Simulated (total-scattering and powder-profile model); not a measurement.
# K₃NiO₂: one structure, two pair distribution functions

K₃NiO₂ (space group P4₂/mnm, No. 136); a = 6.113 Å and c = 7.041 Å (computed by DFT). Both functions were computed from this structure, cut at Q = 20 Å⁻¹.

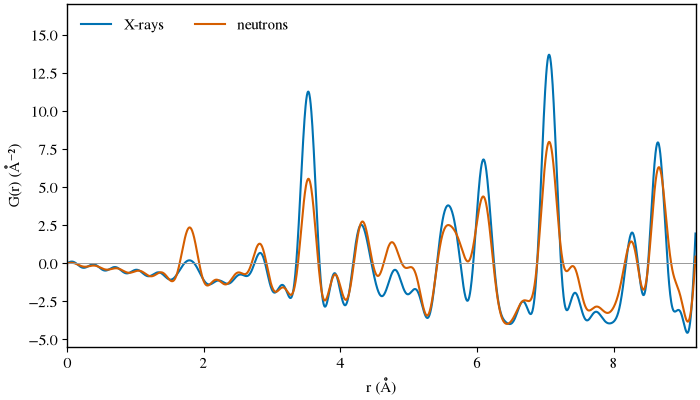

Every pair of atoms contributes at the same distance to both curves, but not with the same weight, since it counts by the product of what both atoms scatter. Ni–O pairs, nearest at 1.80 Å, have a weight of 0.79 with X-rays and 1.99 with neutrons (1 would be a pair of average scatterers). X-rays weigh atoms by their electrons (Ni 28, K 19 and O 8), neutrons by nuclear scattering lengths (Ni 10.3 fm, K 3.7 fm and O 5.8 fm). The run says nothing on whether this crystal structure is the stable one.
